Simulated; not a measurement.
# A series of single points on TiO$_{2}$

System: TiO$_{2}$ (C2/m, 3 atoms in the cell).
Method: DFT LDA+D3(BJ), scalar-relativistic, plane waves, PAW, PAW set soft_1, no spin polarisation.

The 5 runs differ only in the geometry, by a shift of atoms along one path in a fixed cell. The shift s is measured from run 3: O3 moves along the Cartesian direction (0.00, 0.00, 1.00), and O2 with it in fixed proportion. The structure derives from a Materials Project entry.

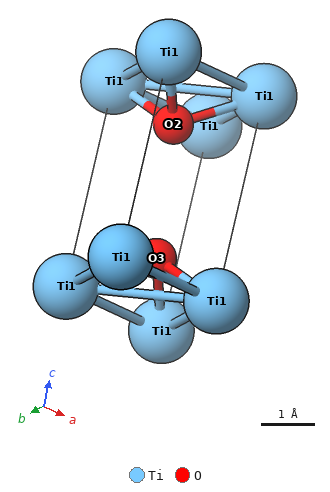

Figure 1. The structure of run 3 (ball-and-stick view of the reduced cell, seen at an oblique angle; atoms are numbered from 1 in the order of the input).

### Input of run 3
```yaml
crystal:
  lattice:
    - [1.4591062707, 0.842415398, 4.5582813617]
    - [-1.4591062707, 0.842415398, 4.5582813617]
    - [0.0, -1.6848307965, 4.5582813616]
  atoms:
    - { symbol: Ti, position: [0.0, 0.0, 0.0] }
    - { symbol: O, position: [0.5908566428, 0.5908566428, 0.6089593508] }
    - { symbol: O, position: [0.4091433572, 0.4091433572, 0.3910406492] }
basis:
  ecutwfc: 520.0
kpoints:
  mp_grid: { grid: [12, 12, 12] }
hamiltonian:
  xc: lda
  pseudopotentials: { kind: paw, paw: { folder: soft_1 } }
  dispersion: d3bj
scf:
  occupations: { method: gaussian, width: 0.05 }
output:
  forces: true
  stress: true
  eigenvalues: true
```

Command:
```bash
dft run input.yaml --threads 1 --pin off --max-ram 2048MiB --backend cpu --events-out ev --progress --plain --runs-dir out
```

Run 2 differs from it as follows:
```diff
-    - { symbol: O, position: [0.5908566428, 0.5908566428, 0.6089593508] }
-    - { symbol: O, position: [0.4091433572, 0.4091433572, 0.3910406492] }
+    - { symbol: O, position: [0.5938182853, 0.5938182853, 0.6119209934] }
+    - { symbol: O, position: [0.4061817147, 0.4061817147, 0.3880790066] }
```

### Results, with one run withheld

```tsv
run	shift s of O3 (Å)	free energy per atom, from the lowest run given (meV)	pressure (GPa)	gap on the mesh (eV)	force along the path (eV/Å)
1	−0.0810	53.60	13.50	2.50	3.965
2	−0.0405	?	?	?	?
3	0.0000	0.00	0.18	2.31	0.060
4	0.0405	11.62	−5.62	2.19	−1.768
5	0.0810	47.39	−10.84	1.94	−3.517
```

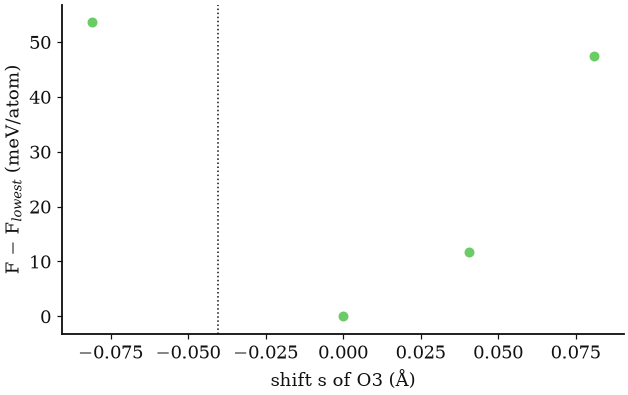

Figure 2. Free energy per atom of the runs given; the dotted line marks run 2.

Fit the runs given and predict run 2.

A quadratic polynomial in the coordinate, fitted to the 4 runs given, misses them by at most 0.32 meV per atom. With x = s − 0.0101, it reads F = 0.64423 + 117.5 x + 7665.8 x² (meV per atom). At run 2 it gives 14.33 meV per atom, and the run itself gives 13.62. The slope of the fit gives a force −dF/ds of 1.975 eV/Å along the path (summed over the atoms that move), and the printed forces give 1.972 eV/Å. The fit has its minimum at s = 0.0024 Å. So low a polynomial doesn't follow these energies more closely. The gap on the mesh goes, without turning, from 2.50 eV in run 1 to 1.94 eV in run 5; run 2 has 2.42 eV. These are gaps of this functional on this mesh, which can miss the band edges; they aren't the measured gap.

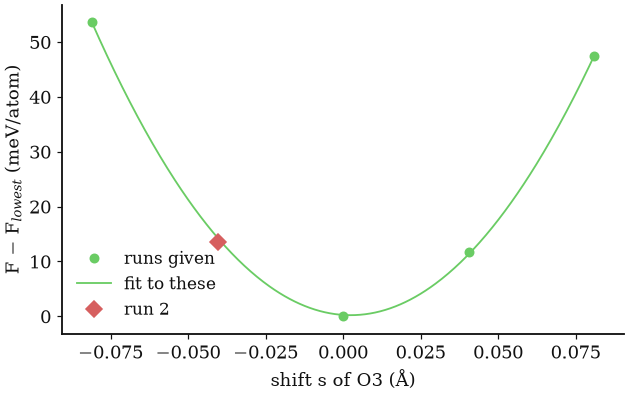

Figure 3. The fit and the withheld run.

### Output, shortened to warnings, some set-up lines, iterations and results (run 2)
```
Warning: [file] the record states the generating functional pbe (its physics header spells it `PBE`), which answers neither for hamiltonian.xc's functional nor for the lda family's — results may be inconsistent (PPs are generated against a specific XC)
Warning: [file] the record states the generating functional pbe (its physics header spells it `PBE`), which answers neither for hamiltonian.xc's functional nor for the lda family's — results may be inconsistent (PPs are generated against a specific XC)
Warning: the engine holds no damping parameters fitted to this dispersion correction and functional, so the run takes those fitted to pbe (hamiltonian.dispersion, under Limitations)
Basis set: ecut = 520 eV, 905 PW (Γ), FFT grids on a1−a3, a2−a3, a3
Symmetry: 4 space group operations
k-points: 476 of 1728
Initial density: superposition of atomic densities (chi_scale 0.1, normalization cell, long waves kept (reshape's long-wave potential 0.04 eV rms))
[...]
SCF iter   1: F=—  HF=-3566.013035 eV  |F-HF|=—  |Δ(HF+E_count)|=         —  Δρ=5.92e-2  dr2=2.08e0  ethr=3.10e-3  ⟨swp⟩=6.1  Hψ=35946  notcnv=0
SCF iter   2: F=—  HF=-3565.333006 eV  |F-HF|=—  |Δ(HF+E_count)|=   6.80e-1  Δρ=3.16e-2  dr2=3.39e-1  ethr=3.10e-3  ⟨swp⟩=2.2  Hψ=16363  notcnv=0
SCF iter   3: F=—  HF=-3565.384808 eV  |F-HF|=—  |Δ(HF+E_count)|=   5.18e-2  Δρ=4.19e-2  dr2=5.15e-1  ethr=1.41e-3  ⟨swp⟩=2.7  Hψ=14439  notcnv=0
SCF iter   4: F=—  HF=-3565.299369 eV  |F-HF|=—  |Δ(HF+E_count)|=   8.54e-2  Δρ=9.92e-3  dr2=2.29e-2  ethr=1.41e-3  ⟨swp⟩=2.1  Hψ=13543  notcnv=0
SCF iter   5: F=—  HF=-3565.301985 eV  |F-HF|=—  |Δ(HF+E_count)|=   2.62e-3  Δρ=8.32e-4  dr2=1.22e-4  ethr=9.56e-5  ⟨swp⟩=2.0  Hψ=11952  notcnv=0
SCF iter   6: F=—  HF=-3565.302099 eV  |F-HF|=—  |Δ(HF+E_count)|=   1.13e-4  Δρ=5.41e-4  dr2=9.18e-5  ethr=5.08e-7  ⟨swp⟩=2.0  Hψ=13349  notcnv=0
SCF iter   7: F=—  HF=-3565.302077 eV  |F-HF|=—  |Δ(HF+E_count)|=   2.14e-5  Δρ=7.63e-5  dr2=1.51e-6  ethr=3.83e-7  ⟨swp⟩=3.0  Hψ=14960  notcnv=0
SCF iter   8: F=-3565.302077 eV  HF=-3565.302077 eV  |F-HF|=5.53e-8  |Δ(HF+E_count)|=   5.08e-8  Δρ=1.49e-5  dr2=6.47e-8  ethr=4.17e-10  ⟨swp⟩=4.1  Hψ=32509  notcnv=0
SCF 1 converged in 8 iterations: F = -3565.302077 eV  dr2 = 6.47e-8
SCF converged after 8 iterations
Free energy (F): -3565.302077 eV
Harris-Foulkes:  -3565.302077 eV  (|F-HF|=5.53e-8)
Internal energy: -3565.302077 eV  (E = F + TS)
E sigma→0 (E₀):  -3565.302077 eV
Fermi energy:    8.333017 eV
--- Per-component energies (eV) ---
  E_band       = -235.312476
  E_kinetic    = 618.172957
  E_local      = -2117.209942  (includes V_loc(G=0)·N_el)
  E_nonlocal   = 171.493792
  E_hartree    = 840.757007
  E_xc         = -257.494916
  E_vxc        = -328.131196  (∫ρ·V_xc dr)
  E_paw        = -1295.865410  (= ΣΔE_a)
  E_vpaw       = -261.162022  (= ΣTr[D̂ρ^β])
  E_aug_tail   = 0.000426  (compensation charges beyond the density's cutoff)
  E_ewald      = -1525.003649
  E_disp       = -0.672135  (pairwise vdW)
  E_core_change = 0.519794  (= ΣΔE_core)
  E_smearing   = -0.000000  (= −TS)
  E_closure    = -0.000000  (closes the sum)
  Σ components = -3565.302077   (vs F -3565.302077, Δ=0.00e0)
--- Forces (eV/Å), atoms counted from 1 ---
  atom   1  Ti     0.00000000     0.00000000     0.00000000
  atom   2  O      0.00000000     0.55765451    -0.98575667
  atom   3  O      0.00000000    -0.55765451     0.98575667
  max |Σ_I F_I| component: 1.11e-16 eV/Å
--- Stress (GPa, compression-positive) ---
        7.238821       0.000000       0.000000
        0.000000       4.999411      -4.939522
        0.000000      -4.939521       7.437813
  P = ⅓ Tr σ = 6.5587 GPa (65.587 kbar)
```

Notes on the run: the PAW datasets were made with another functional; the dispersion correction has no parameters fitted for this combination and takes those fitted for PBE.

Timing: 5 timed runs behind this (LDA+D3(BJ) single point; inputs of 3 atoms) took 31 to 35 s of wall time each (median 33 s), on one thread of Arm Neoverse N1. The hosts were shared, and the program was a development build.
